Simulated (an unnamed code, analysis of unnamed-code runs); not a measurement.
# V_O (site 1) in TaAlO4 (C2/m): charge-transition levels and formation energies

Charge states of V_O (site 1) in TaAlO4 (C2/m), set against the band edges. Model: a cell of 144 host atoms with 1 O taken out.

Method: place-levels on LDA runs: charge-transition levels and formation energies with image-charge correction and potential alignment at the atomic sites, in the unnamed code.

### 1. Set-up

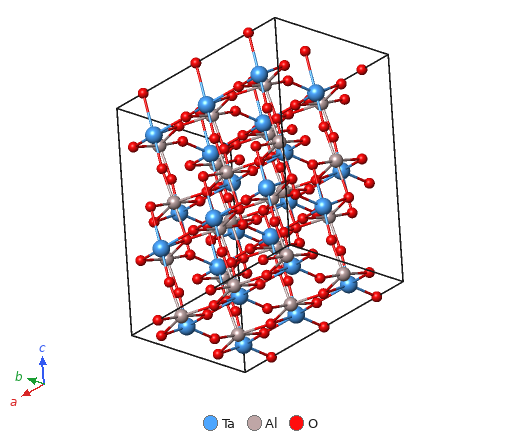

The cell as given, from a free direction (tantalum blue, aluminium light grey, oxygen red). Bonds to atoms that aren't drawn are left out. Some periodic images of atoms are drawn too.

The cell holds 143 atoms: 24 Ta, 24 Al and 95 O. Cell: a = 11.250 Å, b = 12.622 Å, c = 12.806 Å, α = 106.9°, β = 90.0°, γ = 107.3°. It derives from TaAlO4 (space group C2/m). Nearest the centre at fractional (0.314, 0.442, 0.567): Al15 at 1.83 Å, Ta85 at 1.88 Å, Ta1 at 2.24 Å, O79 at 2.52 Å, O12 at 2.56 Å, O21 at 2.66 Å, O5 at 2.80 Å, O52 at 2.80 Å.

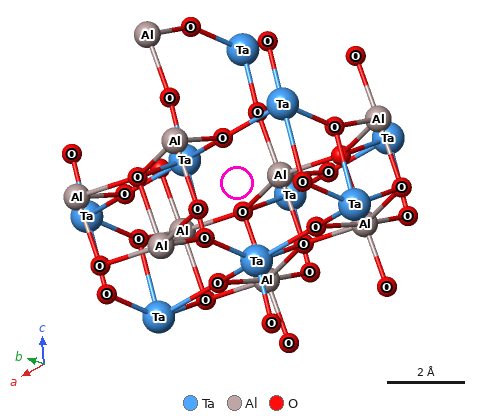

The atoms within 5 Å of the centre. A ring marks the centre wherever it is empty.

Screening for the image-charge correction: ε∞ = principal values (3.66, 3.99, 4.06), ε0 = principal values (8.91, 10.89, 13.23), computed on the host (DFPT, PBEsol, on the LDA cell), and a cell off the functional's own equilibrium shifts the ionic part.

The cell's shortest repeat is 11.2 Å.

### 2. Charge states

Levels follow from differences of total energies between charge states, each relaxed by itself.

Each atom starts 0.08 Å or so off its site in a random direction. Forces are taken at the zone centre alone. The cell holds 1 electron fewer than the neutral one, with a uniform background that keeps it neutral on the whole. The electron count is odd, so at least one spin is unpaired; this run locks the moment at 1 μB.

The sampling was tested on the host first: at the k-points planned (1x1x1 Gamma-centred) its energy lies -0.001 eV an atom from the dense-mesh value, under the bound of 0.02 eV set for this test; that bounds the host's error, not the defect's.

One of the inputs; charge, spin and start change from state to state.

qp1_M1.relax_smeared/input.yaml

```yaml
crystal:
  lattice:
    - [0.0, -3.74990733, 0.0]
    - [-6.02588643, 1.87495366, -0.0010165]
    - [1.95138911, 0.0, -6.0985647]
  atoms:
    - { symbol: Ta, position: [0.89406286, 0.78812572, 0.76801981] }
    - { symbol: Ta, position: [0.10593714, 0.21187428, 0.23198019] }
    - { symbol: Al, position: [0.79917549, 0.59835097, 0.17903095] }
    - { symbol: Al, position: [0.20082451, 0.40164903, 0.82096905] }
    - { symbol: O, position: [0.35794904, 0.71589809, 0.7980371] }
    - { symbol: O, position: [0.64205096, 0.28410191, 0.2019629] }
    - { symbol: O, position: [0.94218003, 0.88436006, 0.13397968] }
    - { symbol: O, position: [0.05781997, 0.11563994, 0.86602032] }
    - { symbol: O, position: [0.14135849, 0.28271698, 0.52630872] }
    - { symbol: O, position: [0.85864151, 0.71728302, 0.47369128] }
    - { symbol: O, position: [0.26262704, 0.52525409, 0.14216462] }
    - { symbol: O, position: [0.73737296, 0.47474591, 0.85783538] }
  supercell: [3, 2, 2]
  defects: [{ vacancy: 18 }]
total_charge: 1
basis:
  ecutwfc: 420
  xc_grid: 2
hamiltonian:
  xc: lda
kpoints:
  mp_grid: { grid: [1, 1, 1] }
magnetization:
  spin_polarized: true
  initial_magnetization: 1
  spin_locking: { lock_magnetization: hard }
scf:
  occupations: { method: fermi_dirac, width: 0.01 }
  max_iter: 60
output:
  forces: true
  charged_corrections:
    epsilon: [[3.73, 0.0, 0.13], [0.0, 4.06, 0.0], [0.13, 0.0, 3.92]]
    static_epsilon: [[9.93, 0.0, 0.99], [0.0, 13.23, 0.0], [0.99, 0.0, 9.87]]
relax:
  f_tol: 0.01
  max_steps: 80
  random_displacement: { amplitude: 0.08, seed: 7 }
checkpoint:
  write: "../qp1_M1.relax_smeared.run"
  compress: false
  write_wavefunctions: true
  write_every: 100000
```

Launch:

```bash
dft run input.yaml --threads 4 --pin off --max-ram 15073MiB --backend cpu --events-out ev --progress --plain --runs-dir out
```

The run of this state that the levels use, under LDA:

qp1_M1.point/input.yaml

```yaml
crystal:
  checkpoint: "../qp1_M1.relax_smeared.run"
  host: checkpoint
total_charge: 1
basis:
  ecutwfc: 420
  xc_grid: 2
hamiltonian:
  xc: lda
kpoints:
  mp_grid: { grid: [1, 1, 1] }
magnetization:
  spin_polarized: true
  initial_magnetization: 1
  spin_locking: { lock_magnetization: hard }
scf:
  occupations: { method: fermi_dirac, width: 0.01 }
  max_iter: 60
output:
  forces: true
  eigenvalues: true
  charged_corrections:
    epsilon: [[3.73, 0.0, 0.13], [0.0, 4.06, 0.0], [0.13, 0.0, 3.92]]
    static_epsilon: [[9.93, 0.0, 0.99], [0.0, 13.23, 0.0], [0.99, 0.0, 9.87]]
    defect_position: [0.31406, 0.44218, 0.56699]
  eigenstates: { localisation: true }
  populations: true
  efg: {}
  band_densities: [{ bands: [v1, v1] }, { bands: [c1, c1] }]
  write_density: true
  write_potential: true
  volumetric_format: npy
checkpoint:
  write: "../qp1_M1.point.run"
  compress: false
  write_wavefunctions: false
  write_every: 100000
```

Relaxations under LDA at the zone centre alone; times on 4 threads of Arm Neoverse V1, shared host:

| charge | moment (μB) | occupations | outcome | steps | largest displacement against the far atoms (Å) | time |
| --- | --- | --- | --- | --- | --- | --- |
| +1 | 1 | fermi-dirac | converged | 7 | 0.16 | 6.4 min |
| 0 | 0 | fermi-dirac | converged | 8 | 0.14 | 3.4 min |

Single points under LDA at the zone centre alone; times on 4 threads of Arm Neoverse V1, shared host:

| charge | moment (μB) | occupations | outcome | time |
| --- | --- | --- | --- | --- |
| +1 | 1 | fermi-dirac | converged | 2.5 min |
| 0 | 0 | fermi-dirac | converged | 54 s |

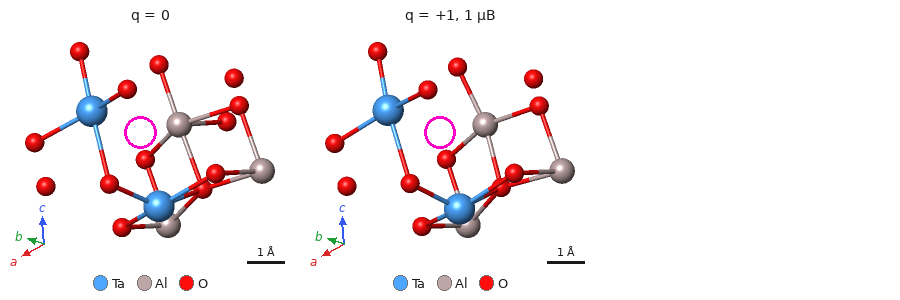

The structures near the centre after relaxation with LDA, by charge. A ring marks the centre wherever it is empty. Bonds to atoms that aren't drawn are left out.

Distances (Å) from the ideal centre to the nearest atoms after relaxation with LDA:

| charge | moment (μB) | 1. | 2. | 3. | 4. | 5. | 6. |
| --- | --- | --- | --- | --- | --- | --- | --- |
| 0 | 0 | Al 1.72 | Ta 1.83 | Ta 2.23 | O 2.50 | O 2.50 | O 2.61 |
| +1 | 1 | Ta 1.97 | Al 1.99 | Ta 2.30 | O 2.45 | O 2.45 | O 2.53 |

### 3. Placing the levels, LDA

A charged cell interacts with its images and the background, and its potential has another zero than the host's. place-levels removes the first by a point-charge model, screened by the static dielectric constant since the ions have relaxed around the charge, and the second by comparing potentials at atoms far from the defect.

The host is a run of the defect-free crystal in the same cutoffs, grids and k-points, so that basis and sampling errors cancel in part in the differences. Its band edges come from a run of the primitive cell that searches the zone for them. The host is run in a cell of 36 atoms on a matching mesh. Chemical potentials are energies per atom of O (O2 molecule), run with the same functional and cutoff.

levels.point.yaml

```yaml
host:
  run: host.point.run
  levels_from: { run: edges.point.run }
states: [qp1_M1.point.run, q0.point.run]
geometry_from:
  qp1_M1.point.run: qp1_M1.relax_smeared.run
  q0.point.run: q0.relax_smeared.run
  host.point.run: host.relax.run
chemical_potentials:
  O:
    energy: -552.351713
    dataset: "<sha256 of the dataset>"
epsilon:
  - [3.73, 0.0, 0.13]
  - [0.0, 4.06, 0.0]
  - [0.13, 0.0, 3.92]
static_epsilon:
  - [9.93, 0.0, 0.99]
  - [0.0, 13.23, 0.0]
  - [0.99, 0.0, 9.87]
vertical:
  - { from: qp1_M1.point.run, to: qp1_M1.point_neutral.run }
```

Launch:

```bash
dft place-levels levels.point.yaml -- --threads 4 --pin off --max-ram 15073MiB
```

Numbers of over 12 decimals in the logs are rounded to 6 here.

Output:

```text
[... repeated set-up lines and file paths are left out, and long positions are rounded to six places ...]
(+1/0) 2.588 eV above the valence edge, 1.518 eV under the conduction edge
formation energy of charge +1: +4.302 eV with the Fermi level at the valence edge
formation energy of charge 0: +6.890 eV with the Fermi level at the valence edge
vertical +1 to 0: no energy, since no alignment is typed
  the change from vertical[0].from (qp1_M1.point.run) to vertical[0].to (qp1_M1.point_neutral.run): by its potential at epsilon [[3.73, 0, 0.13], [0, 4.06, 0], [0.13, 0, 3.92]] it stands at 0.333 0.493 0.562, with an rms radius of about 2.0 Å (0.4 1.5 1.3 Å [...]
  edges by lda of host.levels_from (edges.point.run), its mesh sampled to repeats of 30.00 Å (the valence edge +0.072 eV and the conduction edge -0.003 eV from those of the host's own run), gap 4.106 eV; the host is sampled to repeats of 11.25 Å
  the defect's cells are sampled to repeats of 11.25 Å, like sampling
  charge +1: -297639.9751 eV with its correction of +0.103 eV, at epsilon [[9.93, 0, 0.99], [0, 13.23, 0], [0.99, 0, 9.87]], aligned at sites: -0.0539 eV, mean over 79 atomic sites at or beyond 5.62 Å from the host's site at [0.3141, 0.4422, 0.5670] by the [...]
  charge 0: +0.000 eV for its dipole among its images, +0.000 omitted
  of states[0] (qp1_M1.point.run): its only k-point is the zone centre, where a defect's energies can be off by tenths of an eV or more: see "From the zone centre to a mesh" in the quickstart; stability_check_not_made
  of states[1] (q0.point.run): its only k-point is the zone centre, where a defect's energies can be off by tenths of an eV or more: see "From the zone centre to a mesh" in the quickstart
  of vertical[0].from (qp1_M1.point.run): its only k-point is the zone centre, where a defect's energies can be off by tenths of an eV or more: see "From the zone centre to a mesh" in the quickstart; stability_check_not_made
  of vertical[0].to (qp1_M1.point_neutral.run): its only k-point is the zone centre, where a defect's energies can be off by tenths of an eV or more: see "From the zone centre to a mesh" in the quickstart
```

Run time: 0.37 s. Hardware: 4 threads of Arm Neoverse V1, shared host.

Levels between the charges placed, in eV above the valence top:

|  | gap (eV) | (+1/0) |
| --- | --- | --- |
| LDA | 4.11 | 2.59 |

Corrections by state:

| charge | moment (μB) | image terms and alignment (eV) | band filling (eV) | ε used | over the lowest of its charge, as the program ranks them, band filling apart (eV) |
| --- | --- | --- | --- | --- | --- |
| +1 | 1.0 | 0.103 | - | principal values (8.91, 10.89, 13.23) | 0.000 |
| 0 | 0.0 | 0.000 | - | - | 0.000 |

The charged structures listed were also run neutral, and place-levels reads from each pair, by the potential or the spins, how wide the charge is by which they differ; that can be the carrier of either run.

| charge | rms radius (Å) | spread where it is widest against the cell (Å) | wide from (Å) | reading |
| --- | --- | --- | --- | --- |
| +1 | 2.0 | 1.46 | 1.99 | narrow |

The neutral runs of these pairs need not share the spin of the lowest neutral state, and very wide values only mean spread over the cell.

From the program's caveats on the states, each cut to its opening words:

- charge +1 (1 μB), 0: its only k-point is the zone centre, where a defect's energies can be off by tenths of an eV or more
- charge +1 (1 μB): flagged: stability check not made

Chemical potentials of the elements' reference phases, run alike. Formation energy by charge state (elemental references; gap 4.11 eV):

| charge | at valence top (eV) | at conduction bottom (eV) | correction included (eV) |
| --- | --- | --- | --- |
| +1 | 4.30 | 8.41 | 0.10 |
| 0 | 6.89 | 6.89 | 0.00 |

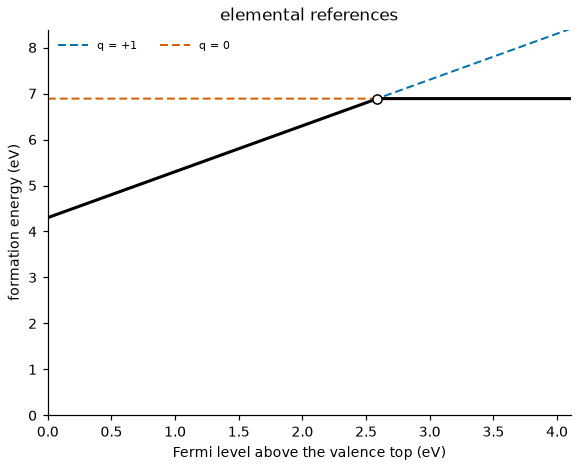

Formation energy against Fermi level; the thick line follows the lowest charge state and circles mark the transition levels.

Charge transition levels, in eV, zero at the valence-band top of the host:

|  | conduction bottom | valence top |
| --- | --- | --- |
| V_O1 | 4.11 | 0.00 |

|  | level | energy (eV) |
| --- | --- | --- |
| V_O1 | (+1/0) | 2.59 |

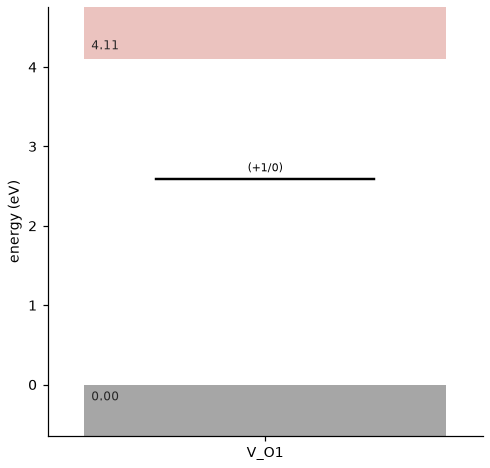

Charge transition levels. Shaded: valence and conduction bands.

### 4. Outcome

* gap of the host: 4.11 eV (LDA)
* level (plus 1/0): 2.59 eV above the valence top
* lowest of the charges placed, just above the valence top (0.02 eV): +1
* lowest of the charges placed, just below the conduction bottom (0.02 eV): 0
* lowest formation energy at mid-gap of the charges run, elemental references: 6.35 eV

Of the charges placed (0 and +1), the lowest changes at 2.59 eV (+1/0) above the valence top, in a gap of 4.11 eV. Charges above +1 and below 0 were not placed, so these runs say nothing of levels that involve them. States placed: +1 at 1 μB; 0 at 0 μB. Other spin states or structures, where not listed, weren't placed. Keep in mind: sampling at the zone centre alone can move energies of charged and open-shell states by tenths of an eV or more in cells of this size; LDA makes the gap too small and tends to spread out bound carriers; where a gas molecule sets a chemical potential or the host's formation energy, its binding is uncorrected; spin–orbit coupling, which can matter with heavy atoms, is left out.

[Logs are printed without paths, hosts, clocks, repeated set-up lines and the standing remarks that a program may print on its own settings, such as how far it seeks lower states.]

[Hosts, paths, dates, database ids (printed as entryN), source tags and the programs' standing remarks are cut or masked in the printed files.]

[Where a table of states has a column of steps, it counts the stored structures, which are thinned; the runs took as many ionic steps or more.]

[A defect's name tells the site on which it was built; relaxed atoms can leave that site.]

[For some hosts the program warned that the k-mesh of the response run may be too coarse for force constants and the static dielectric constant; such warnings are not shown here.]
